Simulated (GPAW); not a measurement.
## A GW run on ZrSe2 (P-3m1) in GPAW, with inputs changed

What do changed inputs do to GW on ZrSe2 (P-3m1)?

Main program and level: GPAW 26.7.0; LDA and many-body steps on it, plane waves.

The database entry behind the starting cell differs from later determinations by our own check (c about 0.8 % long), so it need not match the best structure at ambient conditions.

## (1) The starting structure

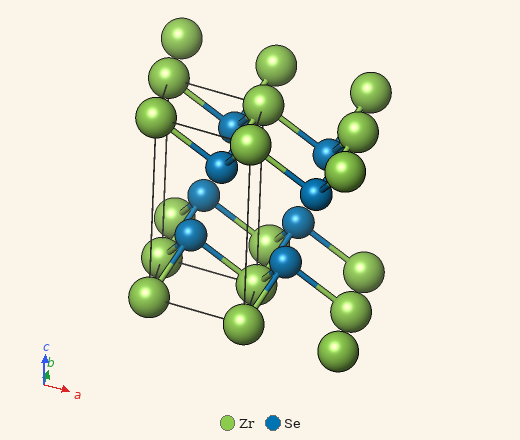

The cell as given, slightly off an axis (zirconium green, selenium blue). 2×2×1 cells are drawn. Bonds to atoms that aren't drawn are left out. Some periodic images of atoms are drawn too.

As a file:

```cif
data_structure
_symmetry_space_group_name_H-M 'P 1'
_symmetry_Int_Tables_number 1
_cell_length_a 3.7980
_cell_length_b 3.7980
_cell_length_c 6.1920
_cell_angle_alpha 90.000
_cell_angle_beta 90.000
_cell_angle_gamma 120.000
_cell_volume 77.35
loop_
_atom_site_label
_atom_site_type_symbol
_atom_site_fract_x
_atom_site_fract_y
_atom_site_fract_z
_atom_site_occupancy
Zr1 Zr 0.00000 0.00000 0.00000 1
Se2 Se 0.33333 0.66667 0.25000 1
Se3 Se 0.66667 0.33333 0.75000 1
```

The cell and positions come from the Crystallography Open Database and are kept as given unless a step says otherwise.

## (2) Base

This step: GPAW 26.7.0; G0W0 on LDA, plane waves, PAW.

G0W0 replaces the xc potential by the self-energy, built once from these orbitals. Only a window of levels is corrected, while the sums run over the empty bands that the input names.

Contents of run.py:

```python
import json
import numpy as np
from gpaw.mpi import world
from gpaw.response.g0w0 import G0W0

gw = G0W0('full.gpw',
    filename='gw',
    kpts=[0, 23],
    bands=(10, 14),
    ecut=100,
    nbands=175,
    integrate_gamma='WS',
    mpa={'npoles': 4, 'wrange': [0, 40], 'varpi': 20.0, 'eta0': 0.01, 'eta_rest': 1.0, 'alpha': 1})
gw.calculate()
res = {mode: {k: v for k, v in r.items() if k != 'sigma_eskwn'}
       for mode, r in gw.all_results.items()}

if world.rank == 0:
    with open('result.json', 'w') as f:
        json.dump(res, f, default=lambda x: x.tolist())
```

Started as:

```
mpirun -n 8 gpaw python run.py
```

Numbers of over 12 decimals in the logs are rounded to 6 here.

The program printed:

```text
Using integrator: PointIntegrator
FrequencyGridDescriptor(from 0.000+0.010j to 40.000+20.000j eV, 8 points)
Nonperiodic BCs:  [False False False]
Using integrator: PointIntegrator
FrequencyGridDescriptor(from 0.000+0.010j to 40.000+20.000j eV, 8 points)
Nonperiodic BCs:  [False False False]
  ___  _ _ _
 |   || | | |
 | | || | | |
 |__ ||_____|
 |___|

BZ k-points: Symmetries present (total): 12

  [... matrices ...]
144 k-points: 6 x 6 x 4 Monkhorst-Pack grid + [1/12,1/12,1/8]
24 k-points in the irreducible part of the Brillouin zone
       k-points in crystal coordinates                weights
   0:     0.00000000    0.00000000    0.00000000          1/144
   1:     0.00000000    0.00000000    0.25000000          2/144
   2:     0.00000000    0.00000000    0.50000000          1/144
   3:     0.16666667    0.00000000   -0.25000000          6/144
   4:     0.16666667    0.00000000    0.00000000          6/144
   5:     0.16666667    0.00000000    0.25000000          6/144
   6:     0.16666667    0.00000000    0.50000000          6/144
   7:     0.33333333   -0.16666667    0.00000000          6/144
   8:     0.33333333   -0.16666667    0.25000000         12/144
   9:     0.33333333   -0.16666667    0.50000000          6/144
          ...
  23:     0.50000000    0.50000000    0.50000000          3/144

Distributing spins, k-points and bands (1 x 2 x 4) over 8 processes
Number of blocks: 1

Quasi particle states:
k-points (IBZ indices): [0, 23]
Band range: (10, 14)
  [... matrices ...]
Computational parameters:
Plane wave cut-off: 100 eV
Number of bands: 175
Coulomb cutoff: None
Broadening: 0.1 eV

fxc modes: GW
Kernel: RPA
Using multipole approximation:
  Number of poles: 4
  Energy range: Re(E[-1]) = 1.470 Hartree
  Imaginary range: Im(E[-1]) = 0.735 Hartree
  Imaginary shift: Im(E[1]) = 0.037 Hartree
  Imaginary Origin shift: Im(E[0])= 0.000 Hartree
Summing all q:

Calculating screened Coulomb potential
No Coulomb truncation
FrequencyGridDescriptor(from 0.000+0.010j to 40.000+20.000j eV, 8 points)
Removing empty qpoint cache files...

Calculating chi0 body with:
    Ground state adapter containing:
    Number of spins: 1
    Number of kpoints: 144
    Number of irreducible kpoints: 24
    Number of completely occupied states: 12
    Number of partially occupied states: 12
    Occupied states memory: 2.34375 M / cpu

    Linear response parametrization:
    q_c: [1.3877787807814457e-17, 1.3877787807814457e-17, 0.0]
    Number of frequency points: 8
    Planewave cutoff: 100.0
    Number of bands: 175
    Number of planewaves: 161
    Broadening (eta): 1e-06
    comm.size: 8
    kncomm.size: 8
    blockcomm.size: 1

    Memory estimate of potentially large arrays:
        chi0_wGG: 3.164185 M / cpu
Integrating chi0 body.

Symmetries of q_c:
    Direct symmetries (Uq -> q): 12
    Indirect symmetries (TUq -> q): 0
In total 12 allowed symmetries.

  [... matrices ...]
24 groups of equivalent kpoints. 83.333333% reduction.

Integral kind: response function
Integrating chi0 head and wings.

Symmetries of q_c:
    Direct symmetries (Uq -> q): 12
    Indirect symmetries (TUq -> q): 0
In total 12 allowed symmetries.

  [... matrices ...]
24 groups of equivalent kpoints. 83.333333% reduction.

Integral kind: response function wings

Calculating chi0 body with:
    Ground state adapter containing:
    Number of spins: 1
    Number of kpoints: 144
    Number of irreducible kpoints: 24
    Number of completely occupied states: 12
    Number of partially occupied states: 12
[... the further q-points ...]

Results:
f:      Occupation numbers
eps:     KS-eigenvalues [eV]
vxc:     KS vxc [eV]
exx:     Exact exchange [eV]
sigma:   Self-energies [eV]
dsigma:  Self-energy derivatives
Z:       Renormalization factors
qp:      QP-energies [eV]

k-point 0 (0): (0.000, 0.000, 0.000)                GW
band       f     eps     vxc     exx   sigma  dsigma       Z      qp
                                                                   GW
  10   1.000   5.303 -16.066 -17.461   1.281  -0.323   0.756   5.216
  11   1.000   5.353 -15.796 -17.313   1.395  -0.330   0.752   5.261
  12   0.000   6.321 -16.225 -10.600  -4.362  -0.359   0.736   7.249
  13   0.000   6.321 -16.225 -10.600  -4.362  -0.359   0.736   7.249

k-point 1 (23): (0.500, 0.500, 0.500)                GW
band       f     eps     vxc     exx   sigma  dsigma       Z      qp
                                                                   GW
  10   1.000   4.305 -15.476 -17.514   1.781  -0.337   0.748   4.112
  11   1.000   4.380 -15.356 -17.366   1.774  -0.345   0.744   4.205
  12   0.000   5.639 -14.785  -9.973  -3.815  -0.339   0.747   6.384
  13   0.000   7.775 -17.949 -10.989  -5.430  -0.408   0.710   8.861
```

Elapsed: 4.5 min, on 8 MPI ranks of Intel Xeon Platinum 8259CL at 2.50GHz (Skylake/Cascade Lake), shared host; peak memory 2.9 GiB; 36 min of CPU time.

Numbers from this step:

```yaml
g0w0_gap_on_the_points_computed: 1.123 eV
least_direct_g0w0_gap_on_the_computed_points: 1.989 eV
z_at_the_valence_top: 0.7519
z_at_the_conduction_bottom: 0.7469
starting_gap_on_the_mesh: 0.2860 eV
k_of_the_valence_top: 0, 0, 0
k_of_the_conduction_bottom: 0.5, 0.5, 0.5
```

The gap on the mesh goes from 0.29 eV to 1.12 eV, a correction of +0.84 eV.

## (3) Number of poles

run.py: that of step 2 with these lines changed.

```diff
@@ -12,3 +12,3 @@
     integrate_gamma='WS',
-    mpa={'npoles': 4, 'wrange': [0, 40], 'varpi': 20.0, 'eta0': 0.01, 'eta_rest': 1.0, 'alpha': 1})
+    mpa={'npoles': 3, 'wrange': [0, 30], 'varpi': 20.0, 'eta0': 0.01, 'eta_rest': 1.0, 'alpha': 1})
 gw.calculate()
```

Started as:

```
mpirun -n 8 gpaw python run.py
```

The program printed:

```text
Using integrator: PointIntegrator
FrequencyGridDescriptor(from 0.000+0.010j to 30.000+20.000j eV, 6 points)
Nonperiodic BCs:  [False False False]
Using integrator: PointIntegrator
FrequencyGridDescriptor(from 0.000+0.010j to 30.000+20.000j eV, 6 points)
Nonperiodic BCs:  [False False False]
  ___  _ _ _
 |   || | | |
 | | || | | |
 |__ ||_____|
 |___|

BZ k-points: Symmetries present (total): 12

  [... matrices ...]
144 k-points: 6 x 6 x 4 Monkhorst-Pack grid + [1/12,1/12,1/8]
24 k-points in the irreducible part of the Brillouin zone
       k-points in crystal coordinates                weights
   0:     0.00000000    0.00000000    0.00000000          1/144
   1:     0.00000000    0.00000000    0.25000000          2/144
   2:     0.00000000    0.00000000    0.50000000          1/144
[...]
9:     0.33333333   -0.16666667    0.50000000          6/144
          ...
  23:     0.50000000    0.50000000    0.50000000          3/144

Distributing spins, k-points and bands (1 x 2 x 4) over 8 processes
Number of blocks: 1

Quasi particle states:
k-points (IBZ indices): [0, 23]
Band range: (10, 14)
  [... matrices ...]
Computational parameters:
Plane wave cut-off: 100 eV
Number of bands: 175
Coulomb cutoff: None
Broadening: 0.1 eV

fxc modes: GW
Kernel: RPA
Using multipole approximation:
  Number of poles: 3
  Energy range: Re(E[-1]) = 1.102 Hartree
  Imaginary range: Im(E[-1]) = 0.735 Hartree
  Imaginary shift: Im(E[1]) = 0.037 Hartree
  Imaginary Origin shift: Im(E[0])= 0.000 Hartree
Summing all q:

Calculating screened Coulomb potential
No Coulomb truncation
FrequencyGridDescriptor(from 0.000+0.010j to 30.000+20.000j eV, 6 points)
Removing empty qpoint cache files...

Calculating chi0 body with:
    Ground state adapter containing:
[...]
q_c: [1.3877787807814457e-17, 1.3877787807814457e-17, 0.0]
    Number of frequency points: 6
    Planewave cutoff: 100.0
    Number of bands: 175
    Number of planewaves: 161
    Broadening (eta): 1e-06
    comm.size: 8
    kncomm.size: 8
    blockcomm.size: 1

    Memory estimate of potentially large arrays:
        chi0_wGG: 2.373138 M / cpu
Integrating chi0 body.

Symmetries of q_c:
    Direct symmetries (Uq -> q): 12
    Indirect symmetries (TUq -> q): 0
In total 12 allowed symmetries.

  [... matrices ...]
24 groups of equivalent kpoints. 83.333333% reduction.

Integral kind: response function
Integrating chi0 head and wings.

Symmetries of q_c:
    Direct symmetries (Uq -> q): 12
    Indirect symmetries (TUq -> q): 0
In total 12 allowed symmetries.

  [... matrices ...]
24 groups of equivalent kpoints. 83.333333% reduction.

Integral kind: response function wings

Calculating chi0 body with:
    Ground state adapter containing:
    Number of spins: 1
    Number of kpoints: 144
    Number of irreducible kpoints: 24
    Number of completely occupied states: 12
    Number of partially occupied states: 12
[... the further q-points ...]

Results:
f:      Occupation numbers
eps:     KS-eigenvalues [eV]
vxc:     KS vxc [eV]
exx:     Exact exchange [eV]
sigma:   Self-energies [eV]
dsigma:  Self-energy derivatives
Z:       Renormalization factors
qp:      QP-energies [eV]

k-point 0 (0): (0.000, 0.000, 0.000)                GW
band       f     eps     vxc     exx   sigma  dsigma       Z      qp
                                                                   GW
  10   1.000   5.303 -16.066 -17.461   1.318  -0.320   0.758   5.244
  11   1.000   5.353 -15.796 -17.313   1.421  -0.326   0.754   5.281
  12   0.000   6.321 -16.225 -10.600  -4.332  -0.350   0.741   7.278
[...]
k-point 1 (23): (0.500, 0.500, 0.500)                GW
band       f     eps     vxc     exx   sigma  dsigma       Z      qp
                                                                   GW
[...]
12   0.000   5.639 -14.785  -9.973  -3.807  -0.331   0.751   6.394
  13   0.000   7.775 -17.949 -10.989  -5.374  -0.391   0.719   8.915
```

Wall time 3.8 min (8 MPI ranks); peak memory 2.7 GiB.

Numbers from this step:

- G0W0 gap on the points computed: 1.114 eV
- least direct G0W0 gap on the computed points: 1.998 eV
- Z at the valence top: 0.7544
- Z at the conduction bottom: 0.7511
- starting gap on the mesh: 0.2860 eV
- k of the valence top: 0, 0, 0
- k of the conduction bottom: 0.5, 0.5, 0.5

Against G0W0 in GPAW (6×6×4 mesh, 175 bands, screening to 100 eV, multipole), the gap moves by −0.010 eV.

## (4) The runs together

Times are wall times on 8 MPI ranks of Intel Xeon Platinum 8259CL at 2.50GHz (Skylake/Cascade Lake), shared host, good to a factor of about two.

| run | mesh | bands | screening cutoff (eV) | DFT gap (eV) | gap on the mesh (eV) | direct (eV) | time |
| --- | --- | --- | --- | --- | --- | --- | --- |
| base | 6×6×4 | 175 | 100 | 0.286 | 1.123 | 1.989 | 4.5 min |
| number of poles | 6×6×4 | 175 | 100 | 0.286 | 1.114 | 1.998 | 3.8 min |

## (5) Results

```json
{
 "base": "1.123 eV",
 "number of poles": "1.114 eV",
 "known limits": "not at the basis limit; no spin-orbit coupling; coarse k mesh"
}
```

**Reading.** Number of poles: −0.010 eV against base. Bands and cutoff are finite, so the gap is not at the basis limit. The miss can reach some tenths of an eV and take either sign; the mesh is an error of its own. These stock PAW sets were not made for GW; the filled d or f shell of Se lies in the frozen core, which bears on start and correction. In the G0W0 runs levels were corrected at 2 k points alone, so a gap called «on the mesh» is the least over those, and an edge elsewhere would be missed. The 6×6×4 mesh is coarse for this cell, which bears on the long-range parts of exchange and screening. The many-body steps are scalar-relativistic: spin-orbit coupling is not in them.

[Paths, hosts, dates, memory and timing lines, banners, echoed tables and standing remarks are left out of the program output.]

[Logs are printed without paths, hosts, clocks, repeated set-up lines and the standing remarks that a program may print on its own settings, such as how far it seeks lower states.]

[Runs of the session that timed out or met a known fault of the program may be left out.]

[Hosts, paths, dates, database ids (printed as entryN), source tags and the programs' standing remarks are cut or masked in the printed files.]
